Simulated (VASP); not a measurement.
# CSO: band edges, masses and strain, part 10 of 11

Wanted: where the band edges of CSO lie, how heavy the carriers are and how strain moves the gap. The start is a computed cell from the Materials Project.

VASP 6.6.1, plane waves and PAW; the level of theory is named at each step.

So far. Step 20 (Bands of the strained cell): The run ends at a pressure of -0.10 GPa, with forces up to 0.0015 eV/Å. Step 22 (Bands of the strained cell): On this path the gap is indirect, 4.90 eV, with the valence top at M and the conduction bottom between Γ and Y. The least direct gap is 4.98 eV.

## Step 24: Bands of the strained cell

Level of this step: PBEsol; plane waves and PAW (C, S, O) (VASP).

INCAR

```
SYSTEM = CSO
PREC = Accurate
ENCUT = 520
EDIFF = 1E-06
NELM = 100
ISMEAR = 0
SIGMA = 0.02
LREAL = .FALSE.
ALGO = Normal
GGA = PS
NBANDS = 21
LORBIT = 11
LWAVE = .FALSE.
LCHARG = .FALSE.
KPAR = 4
ISIF = 2
```

POSCAR

```
CSO
1.0
    2.6007160000     -3.6278610000      0.0000000000
    2.6007160000      3.6278610000      0.0000000000
   -0.9309900000      0.0000000000      4.1623311150
C S O
1 1 1
Direct
    0.5802889781      0.5802889781      0.2483680780
    0.3141340482      0.3141340482      0.9967285082
    0.7813879737      0.7813879737      0.4381824137
```

KPOINTS

```
Automatic mesh
0
Gamma
8 8 8
0 0 0
```

KPOINTS_OPT

```
Line mode
16
Line-mode
Reciprocal
  0.00000000   0.00000000   0.00000000 GAMMA
  0.37847676   0.37847676  -0.54599140 Y

  0.37847676   0.37847676  -0.54599140 Y
  0.43584673   0.43584673  -0.47703477 F

  0.43584673   0.43584673  -0.47703477 F
  0.32110680   0.32110680   0.38505196 H

  0.32110680   0.32110680   0.38505196 H
  0.00000000   0.00000000   0.50000000 Z

  0.00000000   0.00000000   0.50000000 Z
  0.50000000  -0.50000000   0.50000000 I

  0.50000000  -0.50000000   0.50000000 I
  0.56415327  -0.43584673   0.47703477 F1

  0.67889320  -0.32110680  -0.38505196 H1
  0.62152324  -0.37847676  -0.45400860 Y1

  0.62152324  -0.37847676  -0.45400860 Y1
  0.50000000  -0.50000000   0.00000000 X

  0.50000000  -0.50000000   0.00000000 X
  0.00000000   0.00000000   0.00000000 GAMMA

  0.00000000   0.00000000   0.00000000 GAMMA
  0.50000000   0.00000000  -0.50000000 N

  0.50000000   0.00000000   0.00000000 M
  0.00000000   0.00000000   0.00000000 GAMMA
```

The projector-augmented-wave data sets are C, S and O (PBE family, release 64).

The run is started by

```sh
$ mpirun -np 4 vasp_std
```

Log:

```text
[... set-up lines as in an earlier step ...]
 entering main loop
       N       E                     dE             d eps       ncg     rms          rms(c)
DAV:   1     0.723706171538E+02    0.72371E+02   -0.66678E+03  6300   0.634E+02
DAV:   2    -0.161747808817E+02   -0.88545E+02   -0.83403E+02  8237   0.154E+02
DAV:   3    -0.217330377678E+02   -0.55583E+01   -0.55041E+01  7785   0.385E+01
DAV:   4    -0.217838290634E+02   -0.50791E-01   -0.50772E-01  7960   0.436E+00
[...]
DAV:  12    -0.205711380649E+02   -0.61959E-04   -0.34923E-05  7266   0.340E-02    0.118E-02
DAV:  13    -0.205711468918E+02   -0.88269E-05   -0.74095E-06  8000   0.142E-02    0.712E-03
DAV:  14    -0.205711474321E+02   -0.54030E-06   -0.33113E-07  6373   0.395E-03
   1 F= -.20571147E+02 E0= -.20571147E+02  d E =-.132740E-15
 Start KPOINTS_OPT (optional k-point list driver)
k-point batch [1-150\176]
       N       E                     dE             ncg
DAV:   1    -0.974332378503E+04   -0.75168E+05     6300
DAV:   2    -0.221929351448E+05   -0.12450E+05     8309
DAV:   3    -0.229902621542E+05   -0.79733E+03     7755
DAV:   4    -0.229974385991E+05   -0.71764E+01     7846
DAV:   5    -0.229975332603E+05   -0.94661E-01     7976
DAV:   6    -0.229975351168E+05   -0.18565E-02     8098
DAV:   7    -0.229975351608E+05   -0.44026E-04     7897
DAV:   8    -0.229975351617E+05   -0.96398E-06     5009
k-point batch [151-176\176]
       N       E                     dE             ncg
DAV:   1     0.536668964300E+05   -0.77689E+04     1092
DAV:   2     0.514232264364E+05   -0.22437E+04     1411
DAV:   3     0.512761527340E+05   -0.14707E+03     1350
DAV:   4     0.512747606332E+05   -0.13921E+01     1363
DAV:   5     0.512747422727E+05   -0.18360E-01     1373
DAV:   6     0.512747419214E+05   -0.35130E-03     1417
DAV:   7     0.512747419133E+05   -0.81208E-05     1372
DAV:   8     0.512747419131E+05   -0.17537E-06      900
```

Elapsed: 39 s, on 4 MPI ranks of Intel Xeon 6975P-C (Granite Rapids), shared host; peak memory 1.8 GiB.

Parts of OUTCAR (step 24):

```text
  Total        0.0200205     -0.1109327     -0.0645441      0.0000000      0.0000000     -0.0251388
  in kB        0.4083907     -2.2628729     -1.3166094      0.0000000      0.0000000     -0.5127958
  external PRESSURE =      -1.0570305 kB  Pullay stress =       0.0000000 kB

 POSITION                                       TOTAL-FORCE (eV/Angst)
 -----------------------------------------------------------------------------------
      2.78711      0.00000      1.03379        -0.000147      0.000000      0.000589
      0.70600      0.00000      4.14871         0.000333      0.000000     -0.001190
      3.65639      0.00000      1.82386        -0.000186      0.000000      0.000601
 -----------------------------------------------------------------------------------
    total drift:                               -0.000467      0.000000     -0.000413

  FREE ENERGIE OF THE ION-ELECTRON SYSTEM (eV)
  ---------------------------------------------------
  free  energy   TOTEN  =       -20.5711474321 eV

  energy  without entropy=      -20.5711474321  energy(sigma->0) =      -20.57114743

[... 2 parts as in an earlier step ...]

[... 1 further part left out ...]
[key lines of the parts left out:]
E-fermi :  -2.7324
```

Electronic bands along the path, in eV, zero at the valence-band top; v1 is the highest filled band, c1 the lowest empty one:

| point | v4 | v3 | v2 | v1 | c1 | c2 | c3 | c4 |
| --- | --- | --- | --- | --- | --- | --- | --- | --- |
| Γ | -4.12 | -3.94 | -0.17 | -0.05 | 4.97 | 5.03 | 5.61 | 8.52 |
| Y | -4.40 | -4.18 | -0.32 | -0.27 | 5.34 | 5.48 | 7.41 | 9.18 |
| F | -4.41 | -4.35 | -0.42 | -0.42 | 5.58 | 5.72 | 7.77 | 9.17 |
| H | -4.38 | -4.04 | -0.19 | -0.11 | 5.14 | 5.26 | 7.20 | 9.22 |
| Z | -4.22 | -4.16 | -0.46 | 0.00 | 5.23 | 5.66 | 7.93 | 8.52 |
| I | -4.42 | -4.34 | -0.49 | -0.44 | 5.63 | 5.78 | 7.84 | 9.13 |
| F1 | -4.41 | -4.35 | -0.42 | -0.42 | 5.58 | 5.72 | 7.77 | 9.17 |
| jump to H1 | -4.38 | -4.04 | -0.19 | -0.11 | 5.14 | 5.26 | 7.20 | 9.22 |
| Y1 | -4.40 | -4.18 | -0.32 | -0.27 | 5.34 | 5.48 | 7.41 | 9.18 |
| X | -4.16 | -3.97 | -0.20 | -0.18 | 4.95 | 5.24 | 7.10 | 9.15 |
| Γ | -4.12 | -3.94 | -0.17 | -0.05 | 4.97 | 5.03 | 5.61 | 8.52 |
| N | -4.26 | -4.05 | -0.15 | -0.04 | 5.03 | 5.30 | 7.18 | 8.63 |
| jump to M | -4.27 | -4.15 | -0.38 | 0.00 | 5.14 | 5.49 | 7.96 | 8.63 |
| Γ | -4.12 | -3.94 | -0.17 | -0.05 | 4.97 | 5.03 | 5.61 | 8.52 |

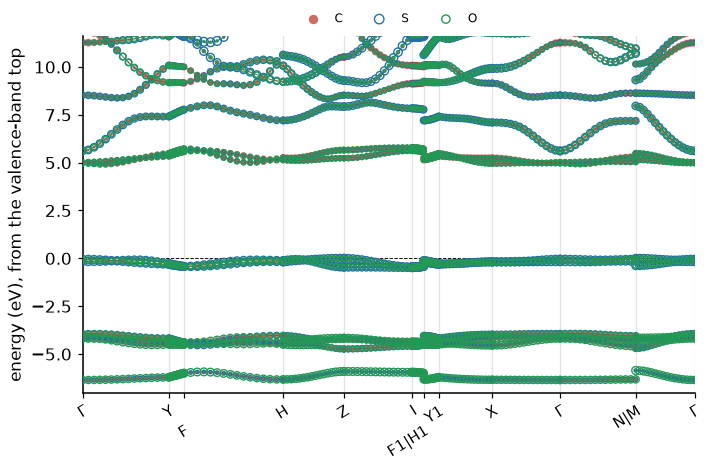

Electronic bands along the path; dots are coloured as in the legend, and their area grows with the weight.

The path shows an indirect gap of 4.91 eV (valence top at Z, conduction bottom between Γ and Y). The least direct gap is 4.98 eV.

## Step 25: Deformation of the gap

This step: gap under strain, PBEsol; plane waves and PAW (VASP 6.6.1).

The slopes are differences of the gaps above.

No new run; the numbers come from the runs before.

Linear strain along the axis, or along all three; slopes differ where strain splits an edge or moves it to another point. Gap under strain:

| strain | gap at -0.5 % (eV) | gap unstrained (eV) | gap at +0.5 % (eV) | slope under compression (eV per unit strain) | slope under tension (eV per unit strain) |
| --- | --- | --- | --- | --- | --- |
| hydrostatic | 4.884 | 4.904 | 4.924 | 3.92 | 3.98 |
| along x | 4.896 | 4.904 | 4.912 | 1.48 | 1.6 |
| along y | 4.901 | 4.904 | 4.908 | 0.6 | 0.76 |
| along z | 4.895 | 4.904 | 4.913 | 1.68 | 1.76 |

## Step 26: Orbitals for bands with HSE06

This step: PBE; plane waves and PAW (C, S, O) (VASP 6.6.1).

The hybrid starts from PBE orbitals, which saves many expensive cycles.

INCAR

```
SYSTEM = CSO
PREC = Accurate
ENCUT = 520
EDIFF = 1E-05
NELM = 100
ISMEAR = 0
SIGMA = 0.02
LREAL = .FALSE.
ALGO = Normal
GGA = PE
NBANDS = 14
LORBIT = 11
LWAVE = .TRUE.
LCHARG = .FALSE.
KPAR = 4
```

POSCAR

```
CSO
1.0
    2.6007160000     -3.6278610000      0.0000000000
    2.6007160000      3.6278610000      0.0000000000
   -0.9309900000      0.0000000000      4.1416230000
C S O
1 1 1
Direct
    0.5803402995      0.5803402995      0.2484106748
    0.3135718326      0.3135718326      0.9962053842
    0.7818988679      0.7818988679      0.4386629410
```

KPOINTS

```
Automatic mesh
0
Gamma
4 4 4
0 0 0
```

The run is started by

```sh
$ mpirun -np 4 vasp_std
```

Log:

```text
[banner, memory and clock lines left out]
running    4 mpi-ranks, on    1 nodes
 distrk:  each k-point on    1 cores,    4 groups
 distr:  one band on    1 cores,    1 groups

 POSCAR found type information on POSCAR C S O
 POSCAR found :  3 types and       3 ions
 LDA part: xc-table for (Slater+PW92), standard interpolation
 POSCAR, INCAR and KPOINTS ok, starting setup
 FFT: planning ... GRIDC
 FFT: planning ... GRID_SOFT
 FFT: planning ... GRID
 WAVECAR not read
 entering main loop
       N       E                     dE             d eps       ncg     rms          rms(c)
DAV:   1     0.889779465817E+02    0.88978E+02   -0.70502E+03   672   0.943E+02
DAV:   2    -0.135116046955E+02   -0.10249E+03   -0.96104E+02   972   0.209E+02
DAV:   3    -0.210834635509E+02   -0.75719E+01   -0.75321E+01   768   0.624E+01
DAV:   4    -0.211706181257E+02   -0.87155E-01   -0.87114E-01   858   0.800E+00
DAV:   5    -0.211722659634E+02   -0.16478E-02   -0.16478E-02   804   0.104E+00    0.166E+01
DAV:   6    -0.200639311054E+02    0.11083E+01   -0.27529E+00   714   0.176E+01    0.835E+00
DAV:   7    -0.199049196809E+02    0.15901E+00   -0.34309E-01   828   0.728E+00    0.551E+00
DAV:   8    -0.198850304933E+02    0.19889E-01   -0.23061E-01   774   0.305E+00    0.970E-01
DAV:   9    -0.198790576669E+02    0.59728E-02   -0.11779E-02   834   0.114E+00    0.465E-01
DAV:  10    -0.198787855431E+02    0.27212E-03   -0.61617E-03   792   0.507E-01    0.147E-01
DAV:  11    -0.198787501073E+02    0.35436E-04   -0.21390E-04   786   0.134E-01    0.391E-02
DAV:  12    -0.198787784754E+02   -0.28368E-04   -0.35362E-05   762   0.488E-02    0.138E-02
DAV:  13    -0.198787855390E+02   -0.70636E-05   -0.51383E-06   600   0.185E-02
   1 F= -.19878786E+02 E0= -.19878786E+02  d E =-.133556E-18
 writing wavefunctions
```

Elapsed: 4.2 s, on 4 MPI ranks; peak memory 0.78 GiB; 12 s of CPU time.

Parts of OUTCAR (step 26):

```text
   k-points           NKPTS =     24   k-points in BZ     NKDIM =     24   number of bands    NBANDS=     14

   NELECT =      16.0000    total number of electrons

 E-fermi :  -2.6731

 k-point     1 :       0.0000    0.0000    0.0000
  band No.  band energies     occupation
    ...
      4      -6.9610      2.00000
      5      -6.8896      2.00000
      6      -6.7572      2.00000
      7      -2.9564      2.00000
      8      -2.8446      2.00000
      9       2.1797      0.00000
     10       2.2223      0.00000
     11       2.8517      0.00000
     12       5.7203      0.00000
     13       8.5244      0.00000
    ...

  Total        0.4280706     -0.0048668      0.3113791      0.0000000      0.0000000      0.1819807
  in kB        8.7757014     -0.0997731      6.3834571      0.0000000      0.0000000      3.7307125
  external PRESSURE =       5.0197952 kB  Pullay stress =       0.0000000 kB

 POSITION                                       TOTAL-FORCE (eV/Angst)
 -----------------------------------------------------------------------------------
      2.78733      0.00000      1.02882        -0.046572      0.000000     -0.045171
      0.70357      0.00000      4.12591        -0.083893      0.000000     -0.073856
      3.65860      0.00000      1.81678         0.130464      0.000000      0.119027
 -----------------------------------------------------------------------------------
    total drift:                                0.000173     -0.000000      0.000121

  FREE ENERGIE OF THE ION-ELECTRON SYSTEM (eV)
  ---------------------------------------------------
  free  energy   TOTEN  =       -19.8787855390 eV

  energy  without entropy=      -19.8787855390  energy(sigma->0) =      -19.87878554

[... 6 parts as in an earlier step ...]

[... 10 further parts left out ...]
```

A gap read on the k-mesh alone can miss the band edges.

This step gave:

* SCF cycles: 13
* bands: 14
* irreducible k-points: 24
* free energy (TOTEN): -19.88 eV
* Fermi energy: -2.673 eV
* pressure: 0.5020 GPa
* valence top at k: 0.5, 0, 0
* conduction bottom at k: 0.5, 0.5, 0
* least direct gap at k: 0, 0, 0
* gap on the k-mesh: 4.949 eV
* least direct gap on the k-mesh: 5.024 eV

Force by atom:

| atom | x (eV/Å) | y (eV/Å) | z (eV/Å) | size |
| --- | --- | --- | --- | --- |
| C1 | -0.047 | 0.000 | -0.045 | 0.065 |
| S2 | -0.084 | 0.000 | -0.074 | 0.112 |
| O3 | 0.130 | 0.000 | 0.119 | 0.177 |

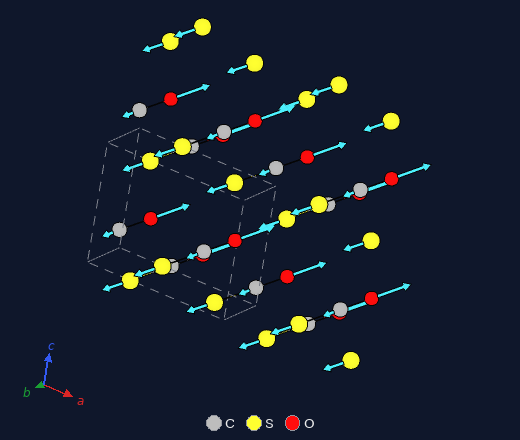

Force as arrows, the longest 0.177 eV/Å. Bonds to atoms that aren't drawn are left out. 2×1×2 conventional cells are drawn. Some periodic images of atoms are drawn too.

## Step 27: Bands with HSE06

This step: HSE06; plane waves and PAW (C, S, O) (VASP 6.6.1).

A quarter of screened exact exchange corrects much of the semilocal gap error; its cost forces a coarser mesh.

INCAR

```
SYSTEM = CSO
PREC = Accurate
ENCUT = 520
EDIFF = 1E-06
NELM = 100
ISMEAR = 0
SIGMA = 0.02
LREAL = .FALSE.
ALGO = Normal
LHFCALC = .TRUE.
AEXX = 0.25
GGA = PE
HFSCREEN = 0.2
LASPH = .TRUE.
NBANDS = 14
PRECFOCK = Fast
LORBIT = 11
LWAVE = .FALSE.
LCHARG = .FALSE.
KPAR = 4
ISIF = 2
```

POSCAR is that of step 26.

KPOINTS is that of step 26.

Changes to KPOINTS_OPT since step 24:

```diff
@@ -1,3 +1,3 @@
 Line mode
-16
+8
 Line-mode
@@ -8,8 +8,8 @@
   0.37847676   0.37847676  -0.54599140 Y
-  0.43584673   0.43584673  -0.47703477 F
+  0.43642187   0.43642187  -0.47724065 F
 
-  0.43584673   0.43584673  -0.47703477 F
-  0.32110680   0.32110680   0.38505196 H
+  0.43642187   0.43642187  -0.47724065 F
+  0.32053166   0.32053166   0.38525784 H
 
-  0.32110680   0.32110680   0.38505196 H
+  0.32053166   0.32053166   0.38525784 H
   0.00000000   0.00000000   0.50000000 Z
@@ -20,5 +20,5 @@
   0.50000000  -0.50000000   0.50000000 I
-  0.56415327  -0.43584673   0.47703477 F1
+  0.56357813  -0.43642187   0.47724065 F1
 
-  0.67889320  -0.32110680  -0.38505196 H1
+  0.67946834  -0.32053166  -0.38525784 H1
   0.62152324  -0.37847676  -0.45400860 Y1
```

The run starts from files that an earlier step left in the folder.

The run is started by

```sh
$ mpirun -np 4 vasp_std
```

Log:

```text
[banner, memory and clock lines left out]
running    4 mpi-ranks, on    1 nodes
 distrk:  each k-point on    1 cores,    4 groups
 distr:  one band on    1 cores,    1 groups

 POSCAR found type information on POSCAR C S O
 POSCAR found :  3 types and       3 ions
 LDA part: xc-table for (Slater+PW92), standard interpolation
 found WAVECAR, reading the header
 POSCAR, INCAR and KPOINTS ok, starting setup
 FFT: planning ... GRIDC
 FFT: planning ... GRID_SOFT
 FFT: planning ... GRID
 reading WAVECAR
 the WAVECAR file was read successfully
 initial charge from wavefunction
 entering main loop
       N       E                     dE             d eps       ncg     rms          rms(c)
DAV:   1    -0.243335201824E+02   -0.24334E+02   -0.34221E-01   702   0.592E+00    0.203E+00
DAV:   2    -0.243270196831E+02    0.65005E-02   -0.28389E-02   768   0.148E+00    0.129E+00
DAV:   3    -0.243258613740E+02    0.11583E-02   -0.77565E-03   798   0.780E-01    0.734E-01
DAV:   4    -0.243257480662E+02    0.11331E-03   -0.10952E-03   828   0.267E-01    0.491E-01
DAV:   5    -0.243255797398E+02    0.16833E-03   -0.40010E-04   798   0.186E-01    0.283E-01
DAV:   6    -0.243255758918E+02    0.38480E-05   -0.64680E-05   786   0.662E-02    0.157E-01
DAV:   7    -0.243255664680E+02    0.94238E-05   -0.53854E-06   756   0.295E-02    0.911E-02
DAV:   8    -0.243255649567E+02    0.15113E-05   -0.35768E-06   738   0.160E-02    0.517E-02
DAV:   9    -0.243255643823E+02    0.57439E-06   -0.74075E-07   354   0.934E-03
   1 F= -.24325564E+02 E0= -.24325564E+02  d E =-.142132E-24
 Start KPOINTS_OPT (optional k-point list driver)
k-point batch [1-24\88]
       N       E                     dE             ncg
DAV:   1    -0.161862243550E+04   -0.12545E+05      672
DAV:   2    -0.403511591337E+04   -0.24165E+04      902
DAV:   3    -0.427472162645E+04   -0.23961E+03      798
DAV:   4    -0.427928069970E+04   -0.45591E+01      852
DAV:   5    -0.427933241959E+04   -0.51720E-01      924
DAV:   6    -0.427933338338E+04   -0.96379E-03      930
DAV:   7    -0.427933340764E+04   -0.24254E-04      918
DAV:   8    -0.427933340828E+04   -0.63837E-06      684
[...]
k-point batch [73-88\88]
       N       E                     dE             ncg
DAV:   1     0.103477448861E+04   -0.44064E+04      448
DAV:   2    -0.700662528568E+03   -0.17354E+04      608
DAV:   3    -0.877743507942E+03   -0.17708E+03      550
DAV:   4    -0.881404404033E+03   -0.36609E+01      568
DAV:   5    -0.881445316311E+03   -0.40912E-01      610
DAV:   6    -0.881446047225E+03   -0.73091E-03      610
DAV:   7    -0.881446064520E+03   -0.17295E-04      604
DAV:   8    -0.881446064964E+03   -0.44454E-06      476
```

Run time: 3.2 min. Hardware: 4 MPI ranks; peak memory 1.4 GiB; 11 min of CPU time.

[end of part 10 of 11]

[Lines on the potential files, build, host, timing and source positions are cut from VASP's logs without a mark.]

[Logs are printed without paths, hosts, clocks, repeated set-up lines and the standing remarks that a program may print on its own settings, such as how far it seeks lower states.]

[Hosts, paths, dates, database ids (printed as entryN), source tags and the programs' standing remarks are cut or masked in the printed files.]

[In band tables of VASP the shares of atoms and orbitals are scaled to a sum of 1 inside the atoms' spheres.]
